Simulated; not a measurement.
# AlS (quartet): PBE, BLYP, r2SCAN, B97M-V, PBE0, B3LYP over vertical spin and charge gaps, def2-QZVPP

Aim: run AlS (quartet) with these functionals over vertical spin and charge gaps, and hold them against the top wave-function level at the same points.

The runs use an electronic-structure code, Gaussian basis; def2-QZVPP, all electrons in the functionals.

To be run: PBE, BLYP, r2SCAN, B97M-V, PBE0, B3LYP, at charge 0, quartet; charge 0, doublet; charge 0, sextet; charge 1, triplet; charge 1, quintet.

## 1. The geometry

The geometry is a PBE0/def2-TZVP stationary point (not a proven minimum).

2 atoms, charge 0, spin multiplicity 4.

Atoms are counted from 1 here; the program's logs count them from 0.

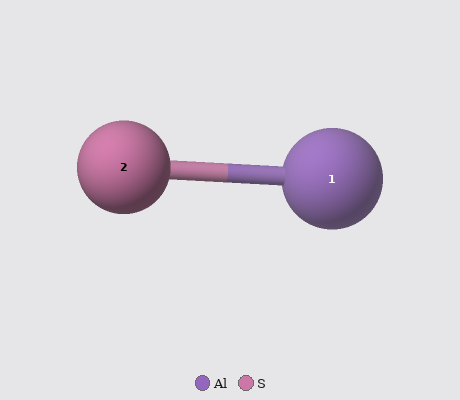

The geometry (aluminium purple, sulfur pink); atoms are numbered from 1 in the order of the file.

No dispersion term is added; B97M-V holds VV10 nonlocal correlation. B3LYP takes the VWN-RPA correlation.

The geometry shown and the zero of energy belong to the point charge 0, quartet. The yardstick, UCCSD(T), and other wave-function levels (R restricted, U unrestricted, valence and pair active spaces) come from earlier runs.

## 2. PBE, charge 0, quartet

The input, in.yaml:

```yaml
crystal:
  periodic: [false, false, false]
  atoms:
    - {symbol: Al, position_ang: [0.000000, 0.000000, 0.000000]}
    - {symbol: S, position_ang: [0.000000, 0.000000, 2.240800]}
basis:
  gaussian: {orbitals: "def2-QZVPP.json"}
magnetization: {spin_polarized: true, initial_magnetization: 3}
hamiltonian: {xc: {name: PBE}}
output: {orbitals: {seedname: orbitals}}
```

Run with:

```console
dft run in.yaml --threads 1 --pin off --events-out ev --progress --plain --max-ram 2393MiB
```

The program printed, cut to the lines that bear on the results:

```text
Functional definition: PBE
  name "PBE"
  cite "Perdew, Burke & Ernzerhof, Phys. Rev. Lett. 77, 3865 (1996) doi:10.1103/PhysRevLett.77.3865"
  parent pbe
[...]
670 factors; their error is unknown
[...]
mean field -17421.78162232 eV, -640.2386657127 hartree, gradient 1.7e-5 eV, S^2 3.755582; 8 other end points of the search recorded, 0 dependent functions left out
reference -17421.78166082 eV, -640.2386671275 hartree; 16, 13 occupied and 124, 127 virtual orbitals, 670 factors
Total energy: -17421.78166082 eV, -640.2386671275 hartree
```

It took 17 s on 1 thread of Arm Neoverse V1, shared host; peak memory 0.25 GiB.

From the report: ⟨S²⟩ of the determinant 3.756 (pure quartet: 3.75).

## 3. PBE, charge 0, doublet

Changes to in.yaml since step 2:

```diff
@@ -7,3 +7,3 @@
   gaussian: {orbitals: "def2-QZVPP.json"}
-magnetization: {spin_polarized: true, initial_magnetization: 3}
+magnetization: {spin_polarized: true, initial_magnetization: 1}
 hamiltonian: {xc: {name: PBE}}
```

Same command.

The program printed, cut to the lines that bear on the results:

```text
Functional definition: PBE
  name "PBE"
  cite "Perdew, Burke & Ernzerhof, Phys. Rev. Lett. 77, 3865 (1996) doi:10.1103/PhysRevLett.77.3865"
  parent pbe
[...]
670 factors; their error is unknown
[...]
mean field -17424.55175480 eV, -640.3404662036 hartree, gradient 5.3e-6 eV, S^2 0.756354; 4 other end points of the search recorded, 0 dependent functions left out
reference -17424.55178901 eV, -640.3404674607 hartree; 15, 14 occupied and 125, 126 virtual orbitals, 670 factors
Total energy: -17424.55178901 eV, -640.3404674607 hartree
```

Run time: 7.5 s. Hardware: 1 thread of Arm Neoverse V1, shared host.

From the report: ⟨S²⟩ of the determinant 0.756 (pure doublet: 0.75).

From charge 0, quartet: -2.770 eV.

## 4. PBE, charge 0, sextet

Changes to in.yaml since step 3:

```diff
@@ -7,3 +7,3 @@
   gaussian: {orbitals: "def2-QZVPP.json"}
-magnetization: {spin_polarized: true, initial_magnetization: 1}
+magnetization: {spin_polarized: true, initial_magnetization: 5}
 hamiltonian: {xc: {name: PBE}}
```

Same command.

The program printed, cut to the lines that bear on the results:

```text
Functional definition: PBE
  name "PBE"
  cite "Perdew, Burke & Ernzerhof, Phys. Rev. Lett. 77, 3865 (1996) doi:10.1103/PhysRevLett.77.3865"
  parent pbe
[...]
670 factors; their error is unknown
[...]
mean field -17417.61378481 eV, -640.0855005091 hartree, gradient 5.0e-5 eV, S^2 8.754131; 0 other end points of the search recorded, 0 dependent functions left out
reference -17417.61382478 eV, -640.0855019781 hartree; 17, 12 occupied and 123, 128 virtual orbitals, 670 factors
Total energy: -17417.61382478 eV, -640.0855019781 hartree
```

Run time: 2.6 s. Hardware: 1 thread of Arm Neoverse V1, shared host.

From the report: ⟨S²⟩ of the determinant 8.754 (pure sextet: 8.75).

From charge 0, quartet: +4.168 eV.

## 5. PBE, charge 1, triplet

Changes to in.yaml since step 4:

```diff
@@ -7,3 +7,4 @@
   gaussian: {orbitals: "def2-QZVPP.json"}
-magnetization: {spin_polarized: true, initial_magnetization: 5}
+total_charge: 1
+magnetization: {spin_polarized: true, initial_magnetization: 2}
 hamiltonian: {xc: {name: PBE}}
```

The command is unchanged.

The program printed, cut to the lines that bear on the results:

```text
Functional definition: PBE
  name "PBE"
  cite "Perdew, Burke & Ernzerhof, Phys. Rev. Lett. 77, 3865 (1996) doi:10.1103/PhysRevLett.77.3865"
  parent pbe
[...]
670 factors; their error is unknown
[...]
mean field -17415.64717565 eV, -640.0132289554 hartree, gradient 1.3e-5 eV, S^2 2.006237; 5 other end points of the search recorded, 0 dependent functions left out
reference -17415.64721237 eV, -640.0132303050 hartree; 15, 13 occupied and 125, 127 virtual orbitals, 670 factors
Total energy: -17415.64721237 eV, -640.0132303050 hartree
```

Wall time 8.5 s (1 thread of Arm Neoverse V1, shared host).

From the report: ⟨S²⟩ of the determinant 2.006 (pure triplet: 2.00).

From charge 0, quartet: +6.134 eV.

## 6. PBE, charge 1, quintet

Changes to in.yaml since step 5:

```diff
@@ -8,3 +8,3 @@
 total_charge: 1
-magnetization: {spin_polarized: true, initial_magnetization: 2}
+magnetization: {spin_polarized: true, initial_magnetization: 4}
 hamiltonian: {xc: {name: PBE}}
```

Same command.

The program printed, cut to the lines that bear on the results:

```text
Functional definition: PBE
  name "PBE"
  cite "Perdew, Burke & Ernzerhof, Phys. Rev. Lett. 77, 3865 (1996) doi:10.1103/PhysRevLett.77.3865"
  parent pbe
[...]
670 factors; their error is unknown
[...]
mean field -17411.71419059 eV, -639.8686944203 hartree, gradient 2.5e-5 eV, S^2 6.004157; 1 other end points of the search recorded, 0 dependent functions left out
reference -17411.71423845 eV, -639.8686961794 hartree; 16, 12 occupied and 124, 128 virtual orbitals, 670 factors
Total energy: -17411.71423845 eV, -639.8686961794 hartree
```

Wall time 4 s (1 thread of Arm Neoverse V1, shared host).

From the report: ⟨S²⟩ of the determinant 6.004 (pure quintet: 6.00).

From charge 0, quartet: +10.067 eV.

## 7. BLYP, charge 0, quartet

The input, in.yaml:

```yaml
crystal:
  periodic: [false, false, false]
  atoms:
    - {symbol: Al, position_ang: [0.000000, 0.000000, 0.000000]}
    - {symbol: S, position_ang: [0.000000, 0.000000, 2.240800]}
basis:
  gaussian: {orbitals: "def2-QZVPP.json"}
magnetization: {spin_polarized: true, initial_magnetization: 3}
hamiltonian: {xc: {name: BLYP}}
```

Same command.

The program printed, cut to the lines that bear on the results:

```text
Functional definition: BLYP
  name "BLYP"
  cite "Becke, Phys. Rev. A 38, 3098 (1988) doi:10.1103/PhysRevA.38.3098"
  cite "Lee, Yang & Parr, Phys. Rev. B 37, 785 (1988) doi:10.1103/PhysRevB.37.785"
[...]
670 factors; their error is unknown
[...]
mean field -17430.29897876 eV, -640.5516727884 hartree, gradient 1.5e-5 eV, S^2 3.754666; 8 other end points of the search recorded, 0 dependent functions left out
reference -17430.29922527 eV, -640.5516818476 hartree; 16, 13 occupied and 124, 127 virtual orbitals, 670 factors
Total energy: -17430.29922527 eV, -640.5516818476 hartree
```

It took 18 s on 1 thread of Arm Neoverse V1, shared host; peak memory 0.25 GiB.

From the report: ⟨S²⟩ of the determinant 3.755 (pure quartet: 3.75).

## 8. BLYP, charge 0, doublet

Changes to in.yaml since step 7:

```diff
@@ -7,3 +7,3 @@
   gaussian: {orbitals: "def2-QZVPP.json"}
-magnetization: {spin_polarized: true, initial_magnetization: 3}
+magnetization: {spin_polarized: true, initial_magnetization: 1}
 hamiltonian: {xc: {name: BLYP}}
```

Launched as before.

The program printed, cut to the lines that bear on the results:

```text
Functional definition: BLYP
  name "BLYP"
  cite "Becke, Phys. Rev. A 38, 3098 (1988) doi:10.1103/PhysRevA.38.3098"
  cite "Lee, Yang & Parr, Phys. Rev. B 37, 785 (1988) doi:10.1103/PhysRevB.37.785"
[...]
670 factors; their error is unknown
[...]
mean field -17433.22727000 eV, -640.6592855067 hartree, gradient 7.3e-6 eV, S^2 0.754648; 4 other end points of the search recorded, 0 dependent functions left out
reference -17433.22751268 eV, -640.6592944251 hartree; 15, 14 occupied and 125, 126 virtual orbitals, 670 factors
Total energy: -17433.22751268 eV, -640.6592944251 hartree
```

Wall time 9 s (1 thread of Arm Neoverse V1, shared host).

From the report: ⟨S²⟩ of the determinant 0.755 (pure doublet: 0.75).

From charge 0, quartet: -2.928 eV.

## 9. BLYP, charge 0, sextet

Changes to in.yaml since step 8:

```diff
@@ -7,3 +7,3 @@
   gaussian: {orbitals: "def2-QZVPP.json"}
-magnetization: {spin_polarized: true, initial_magnetization: 1}
+magnetization: {spin_polarized: true, initial_magnetization: 5}
 hamiltonian: {xc: {name: BLYP}}
```

Same command.

The program printed, cut to the lines that bear on the results:

```text
Functional definition: BLYP
  name "BLYP"
  cite "Becke, Phys. Rev. A 38, 3098 (1988) doi:10.1103/PhysRevA.38.3098"
  cite "Lee, Yang & Parr, Phys. Rev. B 37, 785 (1988) doi:10.1103/PhysRevB.37.785"
[...]
670 factors; their error is unknown
[...]
mean field -17425.87817921 eV, -640.3892114016 hartree, gradient 5.5e-5 eV, S^2 8.753177; 0 other end points of the search recorded, 0 dependent functions left out
reference -17425.87842564 eV, -640.3892204576 hartree; 17, 12 occupied and 123, 128 virtual orbitals, 670 factors
Total energy: -17425.87842564 eV, -640.3892204576 hartree
```

It took 3.1 s on 1 thread of Arm Neoverse V1, shared host.

From the report: ⟨S²⟩ of the determinant 8.753 (pure sextet: 8.75).

From charge 0, quartet: +4.421 eV.

## 10. BLYP, charge 1, triplet

Changes to in.yaml since step 9:

```diff
@@ -7,3 +7,4 @@
   gaussian: {orbitals: "def2-QZVPP.json"}
-magnetization: {spin_polarized: true, initial_magnetization: 5}
+total_charge: 1
+magnetization: {spin_polarized: true, initial_magnetization: 2}
 hamiltonian: {xc: {name: BLYP}}
```

Same command.

The program printed, cut to the lines that bear on the results:

```text
Functional definition: BLYP
  name "BLYP"
  cite "Becke, Phys. Rev. A 38, 3098 (1988) doi:10.1103/PhysRevA.38.3098"
  cite "Lee, Yang & Parr, Phys. Rev. B 37, 785 (1988) doi:10.1103/PhysRevB.37.785"
[...]
670 factors; their error is unknown
[...]
mean field -17424.45622201 eV, -640.3369554382 hartree, gradient 7.3e-6 eV, S^2 2.005333; 6 other end points of the search recorded, 0 dependent functions left out
reference -17424.45648112 eV, -640.3369649602 hartree; 15, 13 occupied and 125, 127 virtual orbitals, 670 factors
Total energy: -17424.45648112 eV, -640.3369649602 hartree
```

It took 10 s on 1 thread of Arm Neoverse V1, shared host.

From the report: ⟨S²⟩ of the determinant 2.005 (pure triplet: 2.00).

From charge 0, quartet: +5.843 eV.

## 11. BLYP, charge 1, quintet

Changes to in.yaml since step 10:

```diff
@@ -8,3 +8,3 @@
 total_charge: 1
-magnetization: {spin_polarized: true, initial_magnetization: 2}
+magnetization: {spin_polarized: true, initial_magnetization: 4}
 hamiltonian: {xc: {name: BLYP}}
```

Same command.

The program printed, cut to the lines that bear on the results:

```text
Functional definition: BLYP
  name "BLYP"
  cite "Becke, Phys. Rev. A 38, 3098 (1988) doi:10.1103/PhysRevA.38.3098"
  cite "Lee, Yang & Parr, Phys. Rev. B 37, 785 (1988) doi:10.1103/PhysRevB.37.785"
[...]
670 factors; their error is unknown
[...]
mean field -17420.31883143 eV, -640.1849091387 hartree, gradient 2.4e-5 eV, S^2 6.003421; 1 other end points of the search recorded, 0 dependent functions left out
reference -17420.31910450 eV, -640.1849191741 hartree; 16, 12 occupied and 124, 128 virtual orbitals, 670 factors
Total energy: -17420.31910450 eV, -640.1849191741 hartree
```

Wall time 5.5 s (1 thread of Arm Neoverse V1, shared host).

From the report: ⟨S²⟩ of the determinant 6.003 (pure quintet: 6.00).

From charge 0, quartet: +9.980 eV.

## 12. r2SCAN, charge 0, quartet

The input, in.yaml:

```yaml
crystal:
  periodic: [false, false, false]
  atoms:
    - {symbol: Al, position_ang: [0.000000, 0.000000, 0.000000]}
    - {symbol: S, position_ang: [0.000000, 0.000000, 2.240800]}
basis:
  gaussian: {orbitals: "def2-QZVPP.json"}
magnetization: {spin_polarized: true, initial_magnetization: 3}
hamiltonian: {xc: {name: r2SCAN}}
```

The command is unchanged.

The program printed, cut to the lines that bear on the results:

```text
Functional definition: r2SCAN
  name "r2SCAN"
  cite "Furness, Kaplan, Ning, Perdew & Sun, J. Phys. Chem. Lett. 11, 8208 (2020) doi:10.1021/acs.jpclett.0c02405"
  cite "Furness, Kaplan, Ning, Perdew & Sun, J. Phys. Chem. Lett. 11, 9248 (2020) doi:10.1021/acs.jpclett.0c03077"
  parent r2scan
[...]
670 factors; their error is unknown
[...]
mean field -17428.67438987 eV, -640.4919702479 hartree, gradient 1.3e-5 eV, S^2 3.761163; 9 other end points of the search recorded, 0 dependent functions left out
reference -17428.67440950 eV, -640.4919709693 hartree; 16, 13 occupied and 124, 127 virtual orbitals, 670 factors
Total energy: -17428.67440950 eV, -640.4919709693 hartree
```

It took 44 s on 1 thread of Arm Neoverse V1, shared host; peak memory 0.3 GiB.

From the report: ⟨S²⟩ of the determinant 3.761 (pure quartet: 3.75).

## 13. r2SCAN, charge 0, doublet

Changes to in.yaml since step 12:

```diff
@@ -7,3 +7,3 @@
   gaussian: {orbitals: "def2-QZVPP.json"}
-magnetization: {spin_polarized: true, initial_magnetization: 3}
+magnetization: {spin_polarized: true, initial_magnetization: 1}
 hamiltonian: {xc: {name: r2SCAN}}
```

The command is unchanged.

The program printed, cut to the lines that bear on the results:

```text
Functional definition: r2SCAN
  name "r2SCAN"
  cite "Furness, Kaplan, Ning, Perdew & Sun, J. Phys. Chem. Lett. 11, 8208 (2020) doi:10.1021/acs.jpclett.0c02405"
  cite "Furness, Kaplan, Ning, Perdew & Sun, J. Phys. Chem. Lett. 11, 9248 (2020) doi:10.1021/acs.jpclett.0c03077"
  parent r2scan
[...]
670 factors; their error is unknown
[...]
mean field -17431.21856181 eV, -640.5854668422 hartree, gradient 2.3e-6 eV, S^2 0.764817; 4 other end points of the search recorded, 0 dependent functions left out
reference -17431.21857886 eV, -640.5854674688 hartree; 15, 14 occupied and 125, 126 virtual orbitals, 670 factors
Total energy: -17431.21857886 eV, -640.5854674688 hartree
```

Run time: 19 s. Hardware: 1 thread of Arm Neoverse V1, shared host; peak memory 0.27 GiB.

From the report: ⟨S²⟩ of the determinant 0.765 (pure doublet: 0.75).

From charge 0, quartet: -2.544 eV.

## 14. r2SCAN, charge 0, sextet

Changes to in.yaml since step 13:

```diff
@@ -7,3 +7,3 @@
   gaussian: {orbitals: "def2-QZVPP.json"}
-magnetization: {spin_polarized: true, initial_magnetization: 1}
+magnetization: {spin_polarized: true, initial_magnetization: 5}
 hamiltonian: {xc: {name: r2SCAN}}
```

Same command.

The program printed, cut to the lines that bear on the results:

```text
Functional definition: r2SCAN
  name "r2SCAN"
  cite "Furness, Kaplan, Ning, Perdew & Sun, J. Phys. Chem. Lett. 11, 8208 (2020) doi:10.1021/acs.jpclett.0c02405"
  cite "Furness, Kaplan, Ning, Perdew & Sun, J. Phys. Chem. Lett. 11, 9248 (2020) doi:10.1021/acs.jpclett.0c03077"
  parent r2scan
[...]
670 factors; their error is unknown
[...]
mean field -17424.66124690 eV, -640.3444899639 hartree, gradient 5.4e-5 eV, S^2 8.758209; 0 other end points of the search recorded, 0 dependent functions left out
reference -17424.66126755 eV, -640.3444907230 hartree; 17, 12 occupied and 123, 128 virtual orbitals, 670 factors
Total energy: -17424.66126755 eV, -640.3444907230 hartree
```

Run time: 6.5 s. Hardware: 1 thread of Arm Neoverse V1, shared host.

From the report: ⟨S²⟩ of the determinant 8.758 (pure sextet: 8.75).

From charge 0, quartet: +4.013 eV.

## 15. r2SCAN, charge 1, triplet

Changes to in.yaml since step 14:

```diff
@@ -7,3 +7,4 @@
   gaussian: {orbitals: "def2-QZVPP.json"}
-magnetization: {spin_polarized: true, initial_magnetization: 5}
+total_charge: 1
+magnetization: {spin_polarized: true, initial_magnetization: 2}
 hamiltonian: {xc: {name: r2SCAN}}
```

Launched as before.

The program printed, cut to the lines that bear on the results:

```text
Functional definition: r2SCAN
  name "r2SCAN"
  cite "Furness, Kaplan, Ning, Perdew & Sun, J. Phys. Chem. Lett. 11, 8208 (2020) doi:10.1021/acs.jpclett.0c02405"
  cite "Furness, Kaplan, Ning, Perdew & Sun, J. Phys. Chem. Lett. 11, 9248 (2020) doi:10.1021/acs.jpclett.0c03077"
  parent r2scan
[...]
670 factors; their error is unknown
[...]
mean field -17422.39680092 eV, -640.2612731092 hartree, gradient 2.4e-5 eV, S^2 2.014061; 4 other end points of the search recorded, 0 dependent functions left out
reference -17422.39681430 eV, -640.2612736006 hartree; 15, 13 occupied and 125, 127 virtual orbitals, 670 factors
Total energy: -17422.39681430 eV, -640.2612736006 hartree
```

It took 19 s on 1 thread of Arm Neoverse V1, shared host; peak memory 0.26 GiB.

From the report: ⟨S²⟩ of the determinant 2.014 (pure triplet: 2.00).

From charge 0, quartet: +6.278 eV.

## 16. r2SCAN, charge 1, quintet

Changes to in.yaml since step 15:

```diff
@@ -8,3 +8,3 @@
 total_charge: 1
-magnetization: {spin_polarized: true, initial_magnetization: 2}
+magnetization: {spin_polarized: true, initial_magnetization: 4}
 hamiltonian: {xc: {name: r2SCAN}}
```

Launched as before.

The program printed, cut to the lines that bear on the results:

```text
Functional definition: r2SCAN
  name "r2SCAN"
  cite "Furness, Kaplan, Ning, Perdew & Sun, J. Phys. Chem. Lett. 11, 8208 (2020) doi:10.1021/acs.jpclett.0c02405"
  cite "Furness, Kaplan, Ning, Perdew & Sun, J. Phys. Chem. Lett. 11, 9248 (2020) doi:10.1021/acs.jpclett.0c03077"
  parent r2scan
[...]
670 factors; their error is unknown
[...]
mean field -17418.65726735 eV, -640.1238477851 hartree, gradient 1.5e-5 eV, S^2 6.008492; 1 other end points of the search recorded, 0 dependent functions left out
reference -17418.65728655 eV, -640.1238484906 hartree; 16, 12 occupied and 124, 128 virtual orbitals, 670 factors
Total energy: -17418.65728655 eV, -640.1238484906 hartree
```

Run time: 9 s. Hardware: 1 thread of Arm Neoverse V1, shared host.

From the report: ⟨S²⟩ of the determinant 6.008 (pure quintet: 6.00).

From charge 0, quartet: +10.017 eV.

## 17. B97M-V, charge 0, quartet

The input, in.yaml:

```yaml
crystal:
  periodic: [false, false, false]
  atoms:
    - {symbol: Al, position_ang: [0.000000, 0.000000, 0.000000]}
    - {symbol: S, position_ang: [0.000000, 0.000000, 2.240800]}
basis:
  gaussian: {orbitals: "def2-QZVPP.json"}
magnetization: {spin_polarized: true, initial_magnetization: 3}
hamiltonian: {xc: {name: B97M-V}}
```

Launched as before.

The program printed, cut to the lines that bear on the results:

```text
Functional definition: B97M-V
  name "B97M-V"
  cite "Mardirossian & Head-Gordon, J. Chem. Phys. 142, 074111 (2015) doi:10.1063/1.4907719"
  cite "Becke, J. Chem. Phys. 107, 8554 (1997) doi:10.1063/1.475007"
  cite "Vydrov & Van Voorhis, J. Chem. Phys. 133, 244103 (2010) doi:10.1063/1.3521275"
  # Of w^i u^j: cxij and so on, Table III.
[...]
  gx(w, u) = cx00 + cx01*u + cx02*u^2 + (cx10 + cx11*u)*w
[...]
  gos(w, u) = cos00 + cos01*u + cos03*u^3 + cos10*w + cos32*w^3*u^2
[...]
      + integral(e_c_pw_mod_opposite_spin*gos(b97_w_opposite, b97_u_opposite)) + vv10(b, c)
670 factors; their error is unknown
[...]
mean field -17425.41338236 eV, -640.3721304323 hartree, gradient 1.7e-5 eV, S^2 3.756475; 7 other end points of the search recorded, 0 dependent functions left out
reference -17425.41343706 eV, -640.3721324425 hartree; 16, 13 occupied and 124, 127 virtual orbitals, 670 factors
Total energy: -17425.41343706 eV, -640.3721324425 hartree
```

It took 44 s on 1 thread of Arm Neoverse V1, shared host; peak memory 0.35 GiB.

From the report: ⟨S²⟩ of the determinant 3.756 (pure quartet: 3.75).

## 18. B97M-V, charge 0, doublet

Changes to in.yaml since step 17:

```diff
@@ -7,3 +7,3 @@
   gaussian: {orbitals: "def2-QZVPP.json"}
-magnetization: {spin_polarized: true, initial_magnetization: 3}
+magnetization: {spin_polarized: true, initial_magnetization: 1}
 hamiltonian: {xc: {name: B97M-V}}
```

Same command.

The program printed, cut to the lines that bear on the results:

```text
Functional definition: B97M-V
  name "B97M-V"
  cite "Mardirossian & Head-Gordon, J. Chem. Phys. 142, 074111 (2015) doi:10.1063/1.4907719"
  cite "Becke, J. Chem. Phys. 107, 8554 (1997) doi:10.1063/1.475007"
  cite "Vydrov & Van Voorhis, J. Chem. Phys. 133, 244103 (2010) doi:10.1063/1.3521275"
  # Of w^i u^j: cxij and so on, Table III.
[...]
  gx(w, u) = cx00 + cx01*u + cx02*u^2 + (cx10 + cx11*u)*w
[...]
  gos(w, u) = cos00 + cos01*u + cos03*u^3 + cos10*w + cos32*w^3*u^2
[...]
      + integral(e_c_pw_mod_opposite_spin*gos(b97_w_opposite, b97_u_opposite)) + vv10(b, c)
670 factors; their error is unknown
[...]
mean field -17428.21152374 eV, -640.4749602315 hartree, gradient 7.1e-6 eV, S^2 0.757695; 4 other end points of the search recorded, 0 dependent functions left out
reference -17428.21157452 eV, -640.4749620975 hartree; 15, 14 occupied and 125, 126 virtual orbitals, 670 factors
Total energy: -17428.21157452 eV, -640.4749620975 hartree
```

It took 29 s on 1 thread of Arm Neoverse V1, shared host; peak memory 0.31 GiB.

From the report: ⟨S²⟩ of the determinant 0.758 (pure doublet: 0.75).

From charge 0, quartet: -2.798 eV.

(Part 1 of 2 ends here.)
